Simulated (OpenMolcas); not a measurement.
# Multiconfigurational calculation, with input and output: Mn⁴⁺

Mn⁴⁺, among 5 point charges of −2 e at 1.86 Å, trigonal bipyramid (D3h), axial distortion 0.93, whose field is part of the energies. Computed at this level: state-averaged SS-CASPT2, IPEA shift 0.25, imaginary shift 0.1 hartree, closed shells 3s 3p correlated, active space 3 electrons in the shell 3d, basis ANO-RCC-VDZP, DKH2 scalar Hamiltonian, spin-orbit coupling by RASSI with atomic mean-field integrals (OpenMolcas).

## Input
```
&GATEWAY
Coord
1

Mn 0.0 0.0 0.0
Basis=ANO-RCC-VDZP
Group=NoSym
NoMove
AngMom=0.0 0.0 0.0
AMFI
XField
5 Angstrom 0
1.860000 0.000000 0.000000 -2.000000
-0.930000 1.610807 0.000000 -2.000000
-0.930000 -1.610807 0.000000 -2.000000
0.000000 0.000000 1.729800 -2.000000
0.000000 0.000000 -1.729800 -2.000000
&SEWARD
&RASSCF
FileOrb=start.orb
Symmetry=1
Spin=4
nActEl=3 0 0
Inactive=9
Ras2=5
CIRoot=10 10 1
SDav=10
CIMx=300
Iter=120 100
PrWF=0.3
OrbListing=Nothing
MaxOrb=0
>>> COPY $Project.JobIph JOB001
&RASSCF
FileOrb=start.orb
Symmetry=1
Spin=2
nActEl=3 0 0
Inactive=9
Ras2=5
CIRoot=40 40 1
SDav=40
CIMx=300
Iter=120 100
PrWF=0.3
OrbListing=Nothing
MaxOrb=0
>>> COPY $Project.JobIph JOB002
&RASSI
NrOfJobIphs=2 10 40
1 2 3 4 5 6 7 8 9 10
1 2 3 4 5 6 7 8 9 10 11 12 13 14 15 16 17 18 19 20 21 22 23 24 25 26 27
28 29 30 31 32 33 34 35 36 37 38 39 40
IphNames
JOB001
JOB002
EJob
SpinOrbit
DIPRint=1.0
SOCoupling=1000.0
Subsets=2
Property=9
'ANGMOM' 1 'ANGMOM' 2 'ANGMOM' 3 'MLTPL  1' 1 'MLTPL  1' 2 'MLTPL  1' 3
'AMFI' 1 'AMFI' 2 'AMFI' 3
SOProperty=3
'ANGMOM' 1 'ANGMOM' 2 'ANGMOM' 3
>>> COPY JOB001 $Project.JobIph
&CASPT2
Multistate=10 1 2 3 4 5 6 7 8 9 10
NoMult
Frozen=5
IPEA=0.25
Imaginary=0.1
MaxIter=60
WThr=0.0 0.3 0.05
PrWF=0.5
NoMix
>>> COPY JOB002 $Project.JobIph
&CASPT2
Multistate=40 1 2 3 4 5 6 7 8 9 10 11 12 13 14 15 16 17 18 19 20 21 22
23 24 25 26 27 28 29 30 31 32 33 34 35 36 37 38 39 40
NoMult
Frozen=5
IPEA=0.25
Imaginary=0.1
MaxIter=60
WThr=0.0 0.3 0.05
PrWF=0.5
NoMix
```

The file start.orb holds starting orbitals from an earlier step. A driver script formed the levels outside the program, from RASSI's spin-orbit matrix and the CASPT2 energies (for multi-state variants, the effective Hamiltonian), averaged over the components of each term or state. The log and the time are those of the CASPT2 step.

Hardware: 1 thread of Arm Neoverse V2, 24 GiB of memory available, shared host.

Run as:
```bash
OMP_NUM_THREADS=1 MOLCAS_MEM=1689 MOLCAS_PROJECT=a pymolcas a.inp > a.log  # once for each step of the input, in one work folder
```

## Log (extracts)
```
--- CASPT2 ---
Orbital specifications:
      -----------------------

      Symmetry species                           1
                                                 a
      Frozen orbitals                            5
      Inactive orbitals                          4
      Active orbitals                            5
      Secondary orbitals                        20
      Deleted orbitals                           0
      Number of basis functions                 34
Type of calculation                        SS-CASPT2
      Fock operator                              state-specific
      IPEA shift                                 0.25
      Real shift                                 0.00
      Imaginary shift                            0.10
      The input orbitals will be transformed to quasi-canonical
Reference energy:       -1165.2918974363
      E2 (Non-variational):      -0.2287274820
      Shift correction:          -0.0000537937
      E2 (Variational):          -0.2287812758
      Total energy:           -1165.5206787121
      Residual norm:              0.0000002008
      Reference weight:           0.96753
      Contributions to the CASPT2 correlation energy
      Active & Virtual Only:         -0.0118634571
      One Inactive Excited:          -0.1001745093
      Two Inactive Excited:          -0.1166895156
Reference energy:       -1165.2918974329
      E2 (Non-variational):      -0.2280995984
      Shift correction:          -0.0000530798
      E2 (Variational):          -0.2281526782
      Total energy:           -1165.5200501111
      Residual norm:              0.0000001852
      Reference weight:           0.96774
      Contributions to the CASPT2 correlation energy
      Active & Virtual Only:         -0.0117303781
      One Inactive Excited:          -0.0997041018
      Two Inactive Excited:          -0.1166651186
::    CASPT2 Root  1     Total energy:  -1165.52067871
::    CASPT2 Root  2     Total energy:  -1165.52005011
::    CASPT2 Root  3     Total energy:  -1165.51677997
::    CASPT2 Root  4     Total energy:  -1165.51678009
::    CASPT2 Root  5     Total energy:  -1165.50495605
::    CASPT2 Root  6     Total energy:  -1165.49928709
::    CASPT2 Root  7     Total energy:  -1165.49927047
::    CASPT2 Root  8     Total energy:  -1165.43865438
::    CASPT2 Root  9     Total energy:  -1165.43865452
::    CASPT2 Root 10     Total energy:  -1165.41174808
--- CASPT2 ---
Orbital specifications:
      -----------------------

      Symmetry species                           1
                                                 a
      Frozen orbitals                            5
      Inactive orbitals                          4
      Active orbitals                            5
      Secondary orbitals                        20
      Deleted orbitals                           0
      Number of basis functions                 34
Type of calculation                        SS-CASPT2
      Fock operator                              state-specific
      IPEA shift                                 0.25
      Real shift                                 0.00
      Imaginary shift                            0.10
      The input orbitals will be transformed to quasi-canonical
Reference energy:       -1165.1959248890
      E2 (Non-variational):      -0.2397707844
      Shift correction:          -0.0000665125
      E2 (Variational):          -0.2398372969
      Total energy:           -1165.4357621859
      Residual norm:              0.0000003031
      Reference weight:           0.96439
      Contributions to the CASPT2 correlation energy
      Active & Virtual Only:         -0.0142346818
      One Inactive Excited:          -0.1061207329
      Two Inactive Excited:          -0.1194153698
Reference energy:       -1165.1959248890
      E2 (Non-variational):      -0.2398601959
      Shift correction:          -0.0000666517
      E2 (Variational):          -0.2399268476
      Total energy:           -1165.4358517366
      Residual norm:              0.0000003032
      Reference weight:           0.96436
      Contributions to the CASPT2 correlation energy
      Active & Virtual Only:         -0.0142350972
      One Inactive Excited:          -0.1061421261
      Two Inactive Excited:          -0.1194829726
::    CASPT2 Root  1     Total energy:  -1165.43576219
::    CASPT2 Root  2     Total energy:  -1165.43585174
::    CASPT2 Root  3     Total energy:  -1165.43103827
::    CASPT2 Root  4     Total energy:  -1165.43105143
::    CASPT2 Root  5     Total energy:  -1165.42998270
::    CASPT2 Root  6     Total energy:  -1165.42994779
::    CASPT2 Root  7     Total energy:  -1165.42883163
::    CASPT2 Root  8     Total energy:  -1165.42883212
::    CASPT2 Root  9     Total energy:  -1165.42711500
::    CASPT2 Root 10     Total energy:  -1165.41513403
::    CASPT2 Root 11     Total energy:  -1165.41513406
::    CASPT2 Root 12     Total energy:  -1165.41114423
::    CASPT2 Root 13     Total energy:  -1165.41280415
::    CASPT2 Root 14     Total energy:  -1165.41280476
::    CASPT2 Root 15     Total energy:  -1165.39488256
::    CASPT2 Root 16     Total energy:  -1165.39511838
::    CASPT2 Root 17     Total energy:  -1165.39769703
::    CASPT2 Root 18     Total energy:  -1165.39782501
::    CASPT2 Root 19     Total energy:  -1165.40100554
::    CASPT2 Root 20     Total energy:  -1165.39095499
::    CASPT2 Root 21     Total energy:  -1165.39095529
::    CASPT2 Root 22     Total energy:  -1165.38559065
::    CASPT2 Root 23     Total energy:  -1165.38557995
::    CASPT2 Root 24     Total energy:  -1165.38201252
::    CASPT2 Root 25     Total energy:  -1165.37857174
::    CASPT2 Root 26     Total energy:  -1165.37857166
::    CASPT2 Root 27     Total energy:  -1165.36585989
::    CASPT2 Root 28     Total energy:  -1165.36582678
::    CASPT2 Root 29     Total energy:  -1165.32127715
::    CASPT2 Root 30     Total energy:  -1165.32121230
```

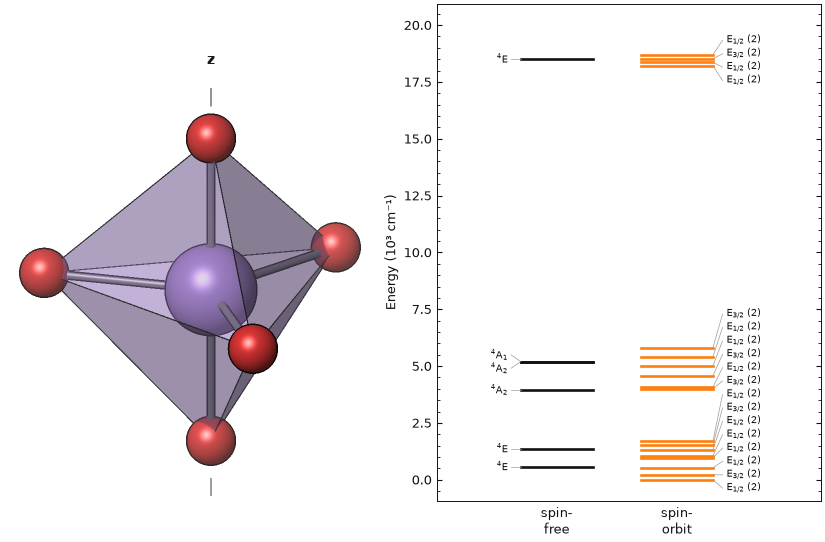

*Mn⁴⁺ (3d³) among 5 point charges of −2 e at 1.86 Å, arranged as: trigonal bipyramid (D3h), axial distortion 0.93, with its levels. Labels give the representation in O, Td, D4 or D3 as the site allows (double group for half-integer spin) where it could be assigned and, in brackets, the degeneracy; spin-free states, where drawn, share the zero of the spin-orbit levels.*

The ground level is E₁/₂, a Kramers doublet, 100 % from states of spin multiplicity 4. Its principal g values are 0.15, 0.15 and 1.81, easy-axis. The next level lies at 214 cm⁻¹ (E₃/₂). The lowest spin-free state is ⁴E, from the free-ion F term; of the same spin there follow at 787 cm⁻¹ (⁴E), 3,380 cm⁻¹ (⁴A₂) and 4,630 cm⁻¹ (⁴A₂) above it.

## Key numbers

- outcome: converged
- energy of the lowest spin-free term: −1165.52036 hartree
- energy of the lowest spin-orbit level: −1165.52296 hartree
- CASPT2 correlation energy: −0.2285 hartree
- largest spread among components of a term: 138.0 cm⁻¹
- lowest reference weight: 0.959
- wall time: 3.4 s

## Remarks

The components of ⁴E, which symmetry makes degenerate, are split by 138 cm⁻¹ in CASPT2, and those of 1 more by over 50 cm⁻¹. This is an artefact; the levels of such states rest on averages and are uncertain by about as much. To bear in mind: point charges lack covalency, field too small at true ligand charges.
